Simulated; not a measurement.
# Preparing Sr2MgMoO6 (I4/m) as a host crystal, part 2 of 4

Aim: the runs on the perfect crystal Sr2MgMoO6 (I4/m) that a defect calculation needs first.

Plane-wave PAW DFT, LDA; relaxation of the host's cell and atoms; PAW set soft_1 (the session's first sound run).

So far: The starting structure; Host cell relaxation.

## 3. Dielectric tensors of the host

The response to a uniform electric field gives the electronic dielectric tensor.

This step: plane-wave PAW DFPT, PBEsol; dielectric tensors, Born charges and zone-centre modes of the host; PAW set soft_1.

eps/input.yaml reads:

```yaml
crystal:
  lattice:
    - [-2.7338298933, 2.7338298933, 3.935025587]
    - [2.7338298933, -2.7338298933, 3.935025587]
    - [2.7338298933, 2.7338298933, -3.935025587]
  atoms:
    - { symbol: Sr, position: [0.75, 0.25, 0.5] }
    - { symbol: Sr, position: [0.25, 0.75, 0.5] }
    - { symbol: Mg, position: [0.5, 0.5, 0.0] }
    - { symbol: Mo, position: [0.0, 0.0, 0.0] }
    - { symbol: O, position: [0.757886136, 0.757886136, 0.0] }
    - { symbol: O, position: [0.242113864, 0.242113864, 0.0] }
    - { symbol: O, position: [0.8001777658, 0.7161880934, 0.5163658592] }
    - { symbol: O, position: [0.1998222342, 0.2838119066, 0.4836341408] }
    - { symbol: O, position: [0.7161880934, 0.1998222342, 0.9160103275] }
    - { symbol: O, position: [0.2838119066, 0.8001777658, 0.0839896725] }
basis:
  ecutwfc: 420
hamiltonian:
  xc: pbesol
  pseudopotentials: { kind: paw, paw: { folder: soft_1 }, xc_functional: pbe }
kpoints:
  mp_grid: { grid: [6, 6, 6] }
scf:
  occupations: { method: fixed }
  max_iter: 100
phonons:
  method: dfpt
  dielectric: true
  rigid_motions: translations
```

Run with:

```
$ dft run input.yaml --threads 4 --pin off --max-ram 15073MiB --backend cpu --events-out ev --progress --plain --runs-dir out
```

Numbers of over 12 decimals in the logs are rounded to 6 here.

What it wrote:

```text
[...]
Crystal: 10 atoms, lattice volume = 117.639 Å³
Basis set: ecut = 420 eV, 2293 PW (Γ), exchange–correlation on 80×80×80 points (8 copies of the dense FFT grid, shifted against one another)
Bands: 50, of which v1, the nominal top of the filled ones, is band 40 counted from 1 (39 counted from 0)
Symmetry: 8 space group operations
k-points: 112 of 216 (irreducible under 1 space group operation, time reversal used)
[...]
SCF iter   1: F=—  HF=-17177.883394 eV  |F-HF|=—  |Δ(HF+E_count)|=         —  Δρ=1.03e-1  dr2=2.64e1  ethr=3.10e-3  ⟨swp⟩=6.8  Hψ=24568  notcnv=0  defer=789
[...]
SCF iter  13: F=-17171.009452 eV  HF=-17171.009452 eV  |F-HF|=1.82e-11  |Δ(HF+E_count)|=  1.35e-10  Δρ=1.67e-7  dr2=2.59e-11  ethr=1.00e-12  ⟨swp⟩=17.5  Hψ=46963  notcnv=0
SCF 1 converged in 13 iterations: F = -17171.009452 eV  dr2 = 2.59e-11
[...]
NSCF: frozen V_eff on 4 k-points
DFPT response loops at Γ: preconditioner auto → Resta (q_TF=auto, 2.558 Å⁻¹)  ε∞=5.1 (no band partly filled); β = 1.00, the filter's whole step (`scf.mixing.beta` (0.50) is not read by the response loops at its default; [...]
── the response to a field inside a basis, on 6×6×6 k-points: an SCF that follows is theirs, and a resumed run solves both again ──
Bands: 41, of which v1, the nominal top of the filled ones, is band 40 counted from 1 (39 counted from 0)
k-points: 35 of 216
[...]
Eigensolver: Dense (35 Hₖ)
SCF iter   1: F=—  HF=-17170.853730 eV  |F-HF|=—  |Δ(HF+E_count)|=         —  Δρ=5.11e-4  dr2=6.97e-5  ethr=1.00e-1
[...]
SCF iter   5: F=-17170.853805 eV  HF=-17170.853805 eV  |F-HF|=5.90e-9  |Δ(HF+E_count)|=   9.88e-8  Δρ=6.14e-6  dr2=4.49e-8  ethr=5.90e-10
SCF 1 converged in 5 iterations: F = -17170.853805 eV  dr2 = 4.49e-8
[...]
SCF converged after 13 iterations
Free energy (F): -17171.009452 eV
[...]
Internal energy: -17171.009452 eV  (E = F + TS)
E sigma→0 (E₀):  -17171.009452 eV
Fermi energy:    9.622919 eV
[...]
--- Band table (eV; the first three rows and the last of 112) ---
[...]
[... further k-points left out ...]
--- Phonons (Γ-DFPT): 11 representative perturbations + reference, on 112 of 216 k-points (Σ response iterations 44) ---
  k mesh reduced under 1 symmetry operation, with k and −k counted as one. Each operation leaves every solved perturbation unchanged. A smaller set is not considered because the run solves the response to a homogeneous field
  ASR residual: 2.171e-4 → 0.000e0 eV/Å²; symmetrization residual: 5.685e-6 eV/Å²
  ASR residual per site (eV/Å²): 2.17e-4 2.17e-4 1.93e-5 2.36e-5 1.01e-5 1.01e-5 1.19e-4 1.19e-4 1.19e-4 1.19e-4
  Γ frequencies (cm⁻¹): 0.00 0.00 0.00 44.07 44.07 146.06 146.06 146.68 146.68 154.02 181.11 188.46 241.89 241.89 271.91 310.03 310.03 314.25 395.66 405.52 405.52 444.38 444.38 444.44 596.46 604.28 654.06 654.06 656.51 838.59
  ε∞ (high-frequency dielectric tensor):
        4.872258     0.000000     0.000000
        0.000000     4.872258     0.000000
        0.000000     0.000000     4.931720
  ε⁰ (static dielectric tensor: ions relaxed, cell fixed):
       22.909726     0.000000    -0.000000
        0.000000    22.909726     0.000000
       -0.000000     0.000000    19.230928
  ε⁰ − ε∞ (ionic part):
       18.037468     0.000000    -0.000000
        0.000000    18.037468     0.000000
       -0.000000     0.000000    14.299208
  softest optical mode at Γ: 44.07 cm⁻¹; the repairs (sum rule, projections) moved no ω² at Γ by more than (2.25 cm⁻¹)²
  Born effective charges Z* (e; rows j = field, columns β = displacement):
    site 0:
         2.51360   -0.10198    0.00000
         0.10198    2.51360    0.00000
        -0.00000    0.00000    2.69985
    site 1:
         2.51360   -0.10198    0.00000
         0.10198    2.51360   -0.00000
        -0.00000    0.00000    2.69985
    site 2:
         2.86810    0.24476    0.00000
        -0.24476    2.86810   -0.00000
        -0.00000    0.00000    2.88423
    site 3:
         6.99695    0.07874    0.00000
        -0.07874    6.99695    0.00000
         0.00000    0.00000    6.98988
    site 4:
        -1.85404   -0.08424    0.00000
         0.08424   -1.85404   -0.00000
        -0.00000   -0.00000   -3.76962
    site 5:
        -1.85404   -0.08424    0.00000
         0.08424   -1.85404   -0.00000
        -0.00000    0.00000   -3.76962
    site 6:
        -3.29860   -0.92815    0.00000
        -0.95262   -2.29348   -0.00000
         0.00000    0.00000   -1.93364
    site 7:
        -3.29860   -0.92815    0.00000
        -0.95262   -2.29348   -0.00000
        -0.00000    0.00000   -1.93364
    site 8:
        -2.29348    0.95262   -0.00000
         0.92815   -3.29860   -0.00000
         0.00000   -0.00000   -1.93364
    site 9:
        -2.29348    0.95262   -0.00000
         0.92815   -3.29860    0.00000
        -0.00000    0.00000   -1.93364
  Z* charge neutrality: 8.292e-3 e pre-enforcement
  solved inside a basis spanned on kpoints, on 6×6×6 k-points, its susceptibility summed on 8×8×10: ε∞ is read to err by 1.8e-2, Z* by 3.2e-2 e (field_mesh: kpoints solves on kpoints); Z* is corrected for what the basis lacks
  optical modes at Γ without the LO–TO term, one row a degenerate level:
      ω (cm⁻¹)  modes    IR ((D/Å)²/amu)
         44.07      2             0.0000
[...]
optical modes at Γ + LO–TO along q̂ = [1.0000, 0.0000, 0.0000]:
      ω (cm⁻¹)  modes    IR ((D/Å)²/amu)
[...]
optical modes at Γ + LO–TO along q̂ = [0.0000, 1.0000, 0.0000]:
      ω (cm⁻¹)  modes    IR ((D/Å)²/amu)
[...]
optical modes at Γ + LO–TO along q̂ = [0.0000, 0.0000, 1.0000]:
      ω (cm⁻¹)  modes    IR ((D/Å)²/amu)
[...]
271.91      1             0.0000
        310.03      2            69.1976
        394.87      1             0.0871
        405.52      2             5.6160
        444.38      2             0.0000
        444.44      1             0.0000
        475.58      1            18.7863
        596.46      1             0.0000
        604.28      1             0.0000
        654.06      2            67.5675
        783.53      1            66.7692
        838.59      1             0.0000
```

Run time: 6 min. Hardware: 4 threads of Arm Neoverse V2, shared host; peak memory 2.7 GiB; 23 min of CPU time.

Electronic dielectric tensor:

```
4.87 0.00 0.00
0.00 4.87 0.00
0.00 0.00 4.93
```

Static dielectric tensor:

```
22.91  0.00  0.00
 0.00 22.91  0.00
 0.00  0.00 19.23
```

The principal values of the electronic dielectric tensor are 4.87, 4.87 and 4.93. The principal values of the static dielectric tensor are 19.23, 22.91 and 22.91.

## 4. Primitive cell on a dense mesh

A dense mesh gives the host's converged energy, against which the supercell's sampling is tested.

This step: plane-wave PAW DFT, LDA; single point of the host's primitive cell on a dense mesh; PAW set soft_1.

dense/input.yaml, as its differences from eps/input.yaml of step 3:

```diff
@@ -18,13 +18,10 @@
   ecutwfc: 420
+  xc_grid: 2
 hamiltonian:
-  xc: pbesol
+  xc: lda
   pseudopotentials: { kind: paw, paw: { folder: soft_1 }, xc_functional: pbe }
 kpoints:
-  mp_grid: { grid: [6, 6, 6] }
+  mp_grid: { grid: [7, 7, 7] }
 scf:
-  occupations: { method: fixed }
-  max_iter: 100
-phonons:
-  method: dfpt
-  dielectric: true
-  rigid_motions: translations
+  occupations: { method: fermi_dirac, width: 0.01 }
+  max_iter: 80
```

What it wrote:

```text
[...]
Crystal: 10 atoms, lattice volume = 117.639 Å³
Basis set: ecut = 420 eV, 2293 PW (Γ), exchange–correlation on 80×80×80 points (8 copies of the dense FFT grid, shifted against one another)
Bands: 50, of which v1, the nominal top of the filled ones, is band 40 counted from 1 (39 counted from 0)
Symmetry: 8 space group operations
[...]
k-points: 52 of 343
[...]
SCF iter   1: F=—  HF=-16984.673796 eV  |F-HF|=—  |Δ(HF+E_count)|=         —  Δρ=1.03e-1  dr2=2.64e1  ethr=3.10e-3  ⟨swp⟩=9.4  Hψ=14076  notcnv=0  defer=2
[...]
SCF iter   9: F=-16977.510125 eV  HF=-16977.510125 eV  |F-HF|=2.30e-8  |Δ(HF+E_count)|=   7.67e-7  Δρ=3.42e-6  dr2=2.74e-8  ethr=1.47e-10  ⟨swp⟩=2.3  Hψ=7450  notcnv=0
SCF 1 converged in 9 iterations: F = -16977.510125 eV  dr2 = 2.74e-8
[...]
SCF converged after 9 iterations
Free energy (F): -16977.510125 eV
[...]
Internal energy: -16977.510125 eV  (E = F + TS)
E sigma→0 (E₀):  -16977.510125 eV
Fermi energy:    10.547818 eV
[...]
```

The job ended after 4.4 s (4 threads; peak memory 0.56 GiB; 17 s of CPU time).

## 5. Self-consistent run

This step: plane-wave PAW DFT, LDA; single point of the defect-free supercell, a test of its k-points; PAW set soft_1.

System of this step: Sr2MgMoO6 (I4/m). The structure is tetragonal, space group I4/m (No. 87). The conventional cell has a = 5.468 Å, b = 5.468 Å, c = 7.870 Å, α = 90.00°, β = 90.00°, γ = 90.00°. Nearest to Sr lie 12 O at 2.54 to 3.00 Å. Mg has 6 O at 2.02 to 2.03 Å nearest. Nearest to Mo lie 6 O at 1.90 to 1.91 Å. Nearest to O lie 1 Mo at 1.91 Å and 1 Mg at 2.03 Å and 4 Sr at 2.73 Å. O has 1 Mo at 1.90 Å and 1 Mg at 2.02 Å and 4 Sr at 2.54 to 3.00 Å nearest. Farther neighbours and most contacts between anions are not listed.

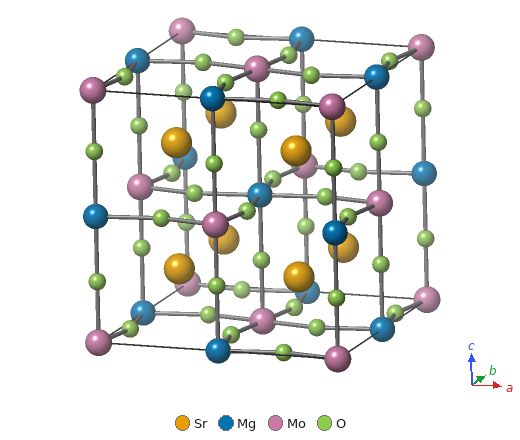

The cell of this step (strontium orange, magnesium blue, molybdenum pink, oxygen green). Some periodic images of atoms are drawn too.

pristine.sampling/input.yaml reads:

```yaml
crystal:
  lattice:
    - [5.4676597866, 5.4676597866, 0.0]
    - [-5.4676597866, 5.4676597866, 0.0]
    - [0.0, 0.0, 7.8700511741]
  atoms:
    - { symbol: Sr, position: [0.25, 0.25, 0.25] }
    - { symbol: Sr, position: [0.25, 0.75, 0.75] }
    - { symbol: Sr, position: [0.75, 0.25, 0.75] }
    - { symbol: Sr, position: [0.75, 0.75, 0.25] }
    - { symbol: Sr, position: [0.25, 0.25, 0.75] }
    - { symbol: Sr, position: [0.25, 0.75, 0.25] }
    - { symbol: Sr, position: [0.75, 0.25, 0.25] }
    - { symbol: Sr, position: [0.75, 0.75, 0.75] }
    - { symbol: Mg, position: [0.0, 0.0, 0.5] }
    - { symbol: Mg, position: [0.0, 0.5, 0.0] }
    - { symbol: Mg, position: [0.5, 0.0, 0.0] }
    - { symbol: Mg, position: [0.5, 0.5, 0.5] }
    - { symbol: Mo, position: [0.0, 0.0, 0.0] }
    - { symbol: Mo, position: [0.0, 0.5, 0.5] }
    - { symbol: Mo, position: [0.5, 0.0, 0.5] }
    - { symbol: Mo, position: [0.5, 0.5, 0.0] }
    - { symbol: O, position: [0.0, 0.0, 0.757886136] }
    - { symbol: O, position: [0.0, 0.5, 0.257886136] }
    - { symbol: O, position: [0.5, 0.0, 0.257886136] }
    - { symbol: O, position: [0.5, 0.5, 0.757886136] }
    - { symbol: O, position: [0.0, 0.0, 0.242113864] }
    - { symbol: O, position: [0.0, 0.5, 0.742113864] }
    - { symbol: O, position: [0.5, 0.0, 0.742113864] }
    - { symbol: O, position: [0.5, 0.5, 0.242113864] }
    - { symbol: O, position: [0.2581829296, 0.0419948362, 0.5] }
    - { symbol: O, position: [0.2581829296, 0.5419948362, 0.0] }
    - { symbol: O, position: [0.7581829296, 0.0419948362, 0.0] }
    - { symbol: O, position: [0.7581829296, 0.5419948362, 0.5] }
    - { symbol: O, position: [0.2418170704, 0.4580051638, 0.5] }
    - { symbol: O, position: [0.2418170704, 0.9580051638, 0.0] }
    - { symbol: O, position: [0.7418170704, 0.4580051638, 0.0] }
    - { symbol: O, position: [0.7418170704, 0.9580051638, 0.5] }
    - { symbol: O, position: [0.4580051638, 0.2581829296, 0.0] }
    - { symbol: O, position: [0.4580051638, 0.7581829296, 0.5] }
    - { symbol: O, position: [0.9580051638, 0.2581829296, 0.5] }
    - { symbol: O, position: [0.9580051638, 0.7581829296, 0.0] }
    - { symbol: O, position: [0.0419948362, 0.2418170704, 0.0] }
    - { symbol: O, position: [0.0419948362, 0.7418170704, 0.5] }
    - { symbol: O, position: [0.5419948362, 0.2418170704, 0.5] }
    - { symbol: O, position: [0.5419948362, 0.7418170704, 0.0] }
basis:
  ecutwfc: 420
  xc_grid: 2
hamiltonian:
  xc: lda
  pseudopotentials: { kind: paw, paw: { folder: soft_1 }, xc_functional: pbe }
kpoints:
  mp_grid: { grid: [1, 1, 1] }
scf:
  occupations: { method: fermi_dirac, width: 0.01 }
  max_iter: 80
```

What it wrote:

```text
[...]
Crystal: 40 atoms, lattice volume = 470.555 Å³
Basis set: ecut = 420 eV, 9167 PW (Γ), exchange–correlation on 108×108×108 points (8 copies of the dense FFT grid, shifted against one another)
Bands: 200, of which v1, the nominal top of the filled ones, is band 160 counted from 1 (159 counted from 0)
Symmetry: 32 space group operations
[...]
k-points: 1
[...]
SCF iter   1: F=—  HF=-67937.785235 eV  |F-HF|=—  |Δ(HF+E_count)|=         —  Δρ=1.04e-1  dr2=1.07e2  ethr=3.10e-3  ⟨swp⟩=8.0  Hψ=1069  notcnv=0  defer=16
[...]
SCF iter   9: F=-67908.700355 eV  HF=-67908.700355 eV  |F-HF|=1.65e-8  |Δ(HF+E_count)|=   2.67e-6  Δρ=2.50e-6  dr2=2.36e-8  ethr=1.47e-10  ⟨swp⟩=2.0  Hψ=520  notcnv=0
SCF 1 converged in 9 iterations: F = -67908.700355 eV  dr2 = 2.36e-8
[...]
SCF converged after 9 iterations
Free energy (F): -67908.700355 eV
[...]
Internal energy: -67908.700355 eV  (E = F + TS)
E sigma→0 (E₀):  -67908.700355 eV
Fermi energy:    10.540064 eV
[...]
```

It took 2 s on 4 threads; peak memory 0.56 GiB.

This step gave:

| Property | Result |
| --- | --- |
| energy over dense mesh | 0.03350 eV/atom |

[end of part 2 of 4]

[Logs are printed without paths, hosts, clocks, repeated set-up lines and the standing remarks that a program may print on its own settings, such as how far it seeks lower states.]

[Hosts, paths, dates, database ids (printed as entryN), source tags and the programs' standing remarks are cut or masked in the printed files.]

[Runs of the host that timed out are not shown.]

[For some hosts the program warned that the k-mesh of the response run may be too coarse for force constants and the static dielectric constant; such warnings are not always shown.]
